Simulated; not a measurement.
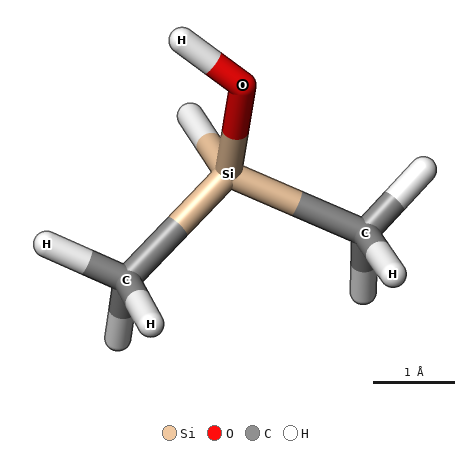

Fig. 1: The input geometry (stick view, seen at a tilt). Bond lengths as drawn: C–H 1.09 Å, C–Si 1.86 to 1.87 Å, H–O 0.96 Å, H–Si 1.49 Å and O–Si 1.66 Å.

**Geometry relaxation, with input and output: C2H8OSi**

System: C2H8OSi.
Method: RKS PBE0-D4/def2-TZVP.

Figures and captions count atoms from 1; the log counts them from 0 in places.

Input file:
```yaml
crystal:
  periodic: [false, false, false]
  atoms:
    - {symbol: Si, position_ang: [-0.646608, 0.510301, -0.268632]}
    - {symbol: O, position_ang: [0.390466, 1.590162, 0.443233]}
    - {symbol: C, position_ang: [-1.181350, -0.809814, 0.936427]}
    - {symbol: C, position_ang: [0.283414, -0.205433, -1.708390]}
    - {symbol: H, position_ang: [-1.865973, 1.232729, -0.744093]}
    - {symbol: H, position_ang: [0.043045, 2.137550, 1.147812]}
    - {symbol: H, position_ang: [-1.707944, -0.380785, 1.793129]}
    - {symbol: H, position_ang: [-1.859827, -1.519613, 0.454469]}
    - {symbol: H, position_ang: [-0.318891, -1.365870, 1.313157]}
    - {symbol: H, position_ang: [-0.336467, -0.920888, -2.254861]}
    - {symbol: H, position_ang: [0.589267, 0.580122, -2.402683]}
    - {symbol: H, position_ang: [1.182013, -0.725272, -1.366440]}
basis:
  gaussian: {orbitals: def2-TZVP}
hamiltonian: {xc: pbe0, dispersion: d4}
relax: {f_tol: 0.005, max_steps: 200}
```

Machine: 8 threads of Intel Xeon, 31 GiB of memory available, shared host.

Run as:
```bash
dft run in.yaml --threads 8 --pin off --events-out ev --progress --plain --max-ram 19148MiB
```

Output:
```
Functional definition: PBE0
  name "PBE0"
  cite "Adamo & Barone, J. Chem. Phys. 110, 6158 (1999) doi:10.1063/1.478522"
  cite "Perdew, Burke & Ernzerhof, Phys. Rev. Lett. 77, 3865 (1996) doi:10.1103/PhysRevLett.77.3865"
  parent pbe
  parameter a = 0.25
  parameter kappa = 0.804
  parameter beta = 0.06672455060314922
  exchange = (1 - a)*pbe_x(kappa = kappa, mu = beta*pi^2/3) + a*exact_x
  correlation = pbe_c(beta = beta)
1131 factors; their error is unknown
mean field evaluation 1: about -12112.4466 eV, gradient 8.0e1 eV
mean field evaluation 2: about -12104.6643 eV, gradient 9.9e1 eV
mean field evaluation 4: about -12124.8207 eV, gradient 4.3e0 eV
mean field evaluation 8: about -12124.8556 eV, gradient 2.6e-2 eV
mean field evaluation 16: about -12124.8852 eV, gradient 2.9e-5 eV
mean field -12124.88516562 eV, -445.5813112943 hartree, gradient 2.9e-5 eV, S^2 0.000000; 0 other end points of the search recorded, 0 dependent functions left out
the calculation of the forces begins
reference -12124.88519647 eV, -445.5813124280 hartree; 21, 21 occupied and 157, 157 virtual orbitals, 1131 factors
relax step   1: F+E_penalty+E_count = -12125.06319400 eV  Δ(F+E_penalty+E_count) = +0.000e0 eV  max|allowed force component| = 6.382e-2 eV/Å  Δτ_max = 0.0000 Å  (27 SCF iters, accepted)
these checks for a lower state are left out or cut short: starts, cluster_reference, orbital_swaps, neighbouring_geometries, increment
1131 factors; their error is unknown
mean field -12124.88525950 eV, -445.5813147442 hartree, gradient 9.7e-6 eV, S^2 0.000000; 0 other end points of the search recorded, 0 dependent functions left out
the calculation of the forces begins
reference -12124.88529035 eV, -445.5813158778 hartree; 21, 21 occupied and 157, 157 virtual orbitals, 1131 factors
relax step   2: F+E_penalty+E_count = -12125.06328509 eV  Δ(F+E_penalty+E_count) = -9.109e-5 eV  max|allowed force component| = 3.019e-2 eV/Å  Δτ_max = 0.0021 Å  (31 SCF iters, accepted)
these checks for a lower state are left out or cut short: starts, cluster_reference, orbital_swaps, neighbouring_geometries, increment
1131 factors; their error is unknown
mean field -12124.88528934 eV, -445.5813158407 hartree, gradient 9.7e-6 eV, S^2 0.000000; 0 other end points of the search recorded, 0 dependent functions left out
the calculation of the forces begins
reference -12124.88532018 eV, -445.5813169742 hartree; 21, 21 occupied and 157, 157 virtual orbitals, 1131 factors
relax step   3: F+E_penalty+E_count = -12125.06332236 eV  Δ(F+E_penalty+E_count) = -3.727e-5 eV  max|allowed force component| = 5.260e-3 eV/Å  Δτ_max = 0.0018 Å  (31 SCF iters, accepted)
these checks for a lower state are left out or cut short: starts, cluster_reference, orbital_swaps, neighbouring_geometries, increment
1131 factors; their error is unknown
mean field evaluation 32: about -12124.8597 eV, gradient 3.3e-1 eV
mean field -12124.88527433 eV, -445.5813152893 hartree, gradient 1.8e-5 eV, S^2 0.000000; 0 other end points of the search recorded, 0 dependent functions left out
the calculation of the forces begins
reference -12124.88530518 eV, -445.5813164228 hartree; 21, 21 occupied and 157, 157 virtual orbitals, 1131 factors
relax step   4: F+E_penalty+E_count = -12125.06331359 eV  Δ(F+E_penalty+E_count) = +8.771e-6 eV  max|allowed force component| = 9.360e-3 eV/Å  Δτ_max = 0.0010 Å  (21 SCF iters, rejected (line search))
these checks for a lower state are left out or cut short: starts, cluster_reference, orbital_swaps, neighbouring_geometries, increment
1131 factors; their error is unknown
mean field -12124.88529674 eV, -445.5813161126 hartree, gradient 2.0e-5 eV, S^2 0.000000; 0 other end points of the search recorded, 0 dependent functions left out
the calculation of the forces begins
reference -12124.88532758 eV, -445.5813172461 hartree; 21, 21 occupied and 157, 157 virtual orbitals, 1131 factors
relax step   5: F+E_penalty+E_count = -12125.06332620 eV  Δ(F+E_penalty+E_count) = -3.834e-6 eV  max|allowed force component| = 2.173e-3 eV/Å  Δτ_max = 0.0005 Å  (21 SCF iters, accepted)
```

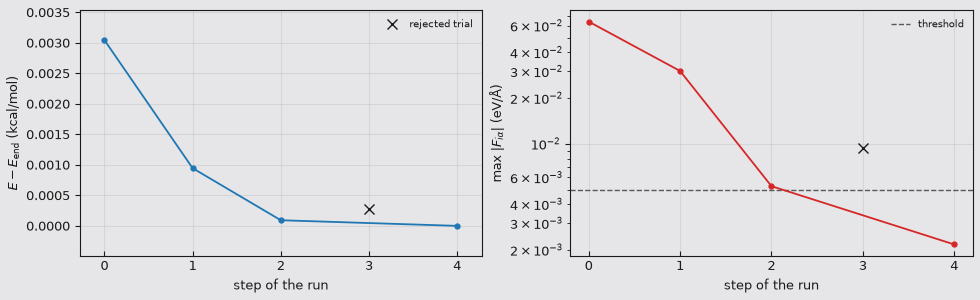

Fig. 2: Progress of the relaxation, step by step (the first geometry is step 0 here and step 1 in the log). After 4 geometry steps the energy has fallen by next to nothing (0.0 kcal/mol). Largest force component: 0.064 eV/Å at the start, 0.0022 eV/Å at the end. The line search rejected the trial step at point 3 (counted from 0) and went back. No atom moves by more than 0.005 Å after the best rigid fit.

```
1131 factors; their error is unknown
mean field -12124.88529674 eV, -445.5813161126 hartree, gradient 1.9e-5 eV, S^2 0.000000; 1 other end points of the search recorded, 0 dependent functions left out
the calculation of the forces begins
reference -12124.88532758 eV, -445.5813172461 hartree; 21, 21 occupied and 157, 157 virtual orbitals, 1131 factors
Total energy: -12125.06335704 eV, -445.5878597081 hartree
Atom 0 at    -0.644593     0.512028    -0.267478 Å, force    -0.000472    -0.000573    -0.000938 eV/Å
Atom 1 at     0.390597     1.591746     0.442414 Å, force    -0.002076     0.001173    -0.000695 eV/Å
Atom 2 at    -1.181306    -0.809496     0.936266 Å, force     0.000306     0.000256     0.000318 eV/Å
Atom 3 at     0.283426    -0.205201    -1.708263 Å, force     0.000256     0.000013     0.000392 eV/Å
Atom 4 at    -1.866237     1.229834    -0.744759 Å, force     0.000167    -0.000815    -0.000411 eV/Å
Atom 5 at     0.044899     2.136208     1.149870 Å, force     0.002173     0.000458     0.002060 eV/Å
Atom 6 at    -1.709259    -0.380477     1.792215 Å, force    -0.000032    -0.000163    -0.000176 eV/Å
Atom 7 at    -1.859647    -1.518445     0.452773 Å, force     0.000084     0.000461    -0.000253 eV/Å
Atom 8 at    -0.320554    -1.367144     1.314674 Å, force    -0.000423    -0.000438     0.000156 eV/Å
Atom 9 at    -0.336582    -0.922295    -2.252479 Å, force    -0.000147    -0.000194     0.000239 eV/Å
Atom 10 at     0.586809     0.579756    -2.404371 Å, force     0.000066    -0.000135    -0.000232 eV/Å
Atom 11 at     1.183592    -0.723324    -1.367734 Å, force     0.000099    -0.000044    -0.000458 eV/Å
Dipole moment:    -0.149510    -0.062874     0.153161 e Å
```

Trajectory as extended XYZ (Å, eV, eV/Å), 5 frames, from step=1 to step=5:
```
12
Properties=species:S:1:pos:R:3:forces:R:3 step=1 energy=-12125.06319
Si   -0.6466    0.5103   -0.2686    0.0489   0.0638   0.0369
O     0.3905    1.5902    0.4432   -0.0332  -0.0275  -0.0195
C    -1.1813   -0.8098    0.9364   -0.0072  -0.0081  -0.0037
C     0.2834   -0.2054   -1.7084   -0.0061  -0.0058  -0.0046
H    -1.8660    1.2327   -0.7441   -0.0055  -0.0091  -0.0052
H     0.0430    2.1376    1.1478    0.0029  -0.0064  -0.0048
H    -1.7079   -0.3808    1.7931    0.0001   0.0016  -0.0006
H    -1.8598   -1.5196    0.4545   -0.0004  -0.0036   0.0022
H    -0.3189   -1.3659    1.3132   -0.0011  -0.0033   0.0014
H    -0.3365   -0.9209   -2.2549    0.0014  -0.0023  -0.0023
H     0.5893    0.5801   -2.4027   -0.0003   0.0007   0.0006
H     1.1820   -0.7253   -1.3664    0.0005   0.0000  -0.0003
12
Properties=species:S:1:pos:R:3:forces:R:3 step=2 energy=-12125.06329
Si   -0.6453    0.5115   -0.2677    0.0239   0.0302   0.0143
O     0.3912    1.5914    0.4432   -0.0256  -0.0226  -0.0161
C    -1.1815   -0.8098    0.9360   -0.0004  -0.0030   0.0027
C     0.2831   -0.2054   -1.7081    0.0009  -0.0018  -0.0017
H    -1.8660    1.2307   -0.7446   -0.0017  -0.0011  -0.0007
H     0.0443    2.1378    1.1487    0.0021  -0.0015   0.0005
H    -1.7087   -0.3808    1.7922   -0.0007  -0.0001   0.0014
H    -1.8597   -1.5196    0.4535    0.0005   0.0015  -0.0013
H    -0.3198   -1.3665    1.3136   -0.0008  -0.0020   0.0019
H    -0.3367   -0.9217   -2.2537   -0.0004   0.0006   0.0013
H     0.5878    0.5800   -2.4032    0.0007   0.0001  -0.0010
H     1.1824   -0.7243   -1.3668    0.0015  -0.0003  -0.0012
12
Properties=species:S:1:pos:R:3:forces:R:3 step=3 energy=-12125.06332
Si   -0.6446    0.5121   -0.2674   -0.0017  -0.0053  -0.0047
O     0.3908    1.5914    0.4425   -0.0016   0.0049   0.0024
C    -1.1813   -0.8095    0.9362    0.0016  -0.0007   0.0017
C     0.2834   -0.2052   -1.7082    0.0009  -0.0007   0.0002
H    -1.8661    1.2300   -0.7446   -0.0003   0.0000  -0.0004
H     0.0446    2.1362    1.1495    0.0037   0.0009   0.0020
H    -1.7092   -0.3805    1.7922   -0.0006   0.0000   0.0002
H    -1.8596   -1.5185    0.4529   -0.0006   0.0006  -0.0009
H    -0.3205   -1.3671    1.3146   -0.0006   0.0000  -0.0001
H    -0.3365   -0.9223   -2.2525   -0.0004   0.0002   0.0002
H     0.5869    0.5798   -2.4043   -0.0003  -0.0001  -0.0005
H     1.1835   -0.7233   -1.3677   -0.0001   0.0001  -0.0002
12
Properties=species:S:1:pos:R:3:forces:R:3 step=4 energy=-12125.06331 accepted=F
Si   -0.6446    0.5119   -0.2674   -0.0088  -0.0001  -0.0053
O     0.3905    1.5914    0.4426    0.0051  -0.0014  -0.0070
C    -1.1812   -0.8098    0.9363   -0.0058   0.0038  -0.0033
C     0.2837   -0.2053   -1.7080   -0.0050   0.0020   0.0014
H    -1.8666    1.2298   -0.7450    0.0065  -0.0042   0.0022
H     0.0455    2.1365    1.1496   -0.0027   0.0054   0.0094
H    -1.7095   -0.3804    1.7919    0.0030  -0.0030  -0.0007
H    -1.8599   -1.5186    0.4525    0.0066   0.0023   0.0036
H    -0.3199   -1.3668    1.3144   -0.0040  -0.0028   0.0013
H    -0.3368   -0.9218   -2.2526    0.0013  -0.0038   0.0023
H     0.5864    0.5797   -2.4043    0.0050   0.0006   0.0011
H     1.1836   -0.7235   -1.3670   -0.0013   0.0012  -0.0048
12
Properties=species:S:1:pos:R:3:forces:R:3 step=5 energy=-12125.06333
Si   -0.6446    0.5120   -0.2675   -0.0005  -0.0006  -0.0009
O     0.3906    1.5917    0.4424   -0.0021   0.0012  -0.0007
C    -1.1813   -0.8095    0.9363    0.0003   0.0003   0.0003
C     0.2834   -0.2052   -1.7083    0.0003   0.0000   0.0004
H    -1.8662    1.2298   -0.7448    0.0002  -0.0008  -0.0004
H     0.0449    2.1362    1.1499    0.0022   0.0005   0.0021
H    -1.7093   -0.3805    1.7922    0.0000  -0.0002  -0.0002
H    -1.8596   -1.5184    0.4528    0.0001   0.0005  -0.0003
H    -0.3206   -1.3671    1.3147   -0.0004  -0.0004   0.0002
H    -0.3366   -0.9223   -2.2525   -0.0001  -0.0002   0.0002
H     0.5868    0.5798   -2.4044    0.0001  -0.0001  -0.0002
H     1.1836   -0.7233   -1.3677    0.0001   0.0000  -0.0005
```

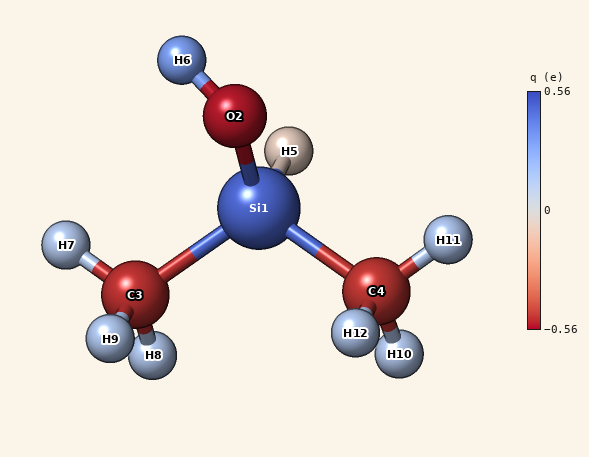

Fig. 3: Mulliken charges, as the colour of each atom (ball-and-stick view, seen at a tilt; atoms are numbered from 1 in the order of the input; Mulliken charges depend strongly on the basis). By element: Si +0.47, O −0.53, C −0.50 to −0.49 and H −0.07 to +0.31 e.

Results in brief:

| quantity | value |
| --- | --- |
| outcome | converged |
| total energy | −12125.0634 eV |
| mean-field energy | −12124.8853 eV |
| dispersion energy | −0.1780 eV |
| SCF solution under orbital rotations | stable |
| largest force (length of the vector) at the end | 0.003 eV/Å |
| dipole moment | 1.07 D |
| wall time | 4.4 s (CPU time 27 s) |
| peak memory | 0.57 GiB |
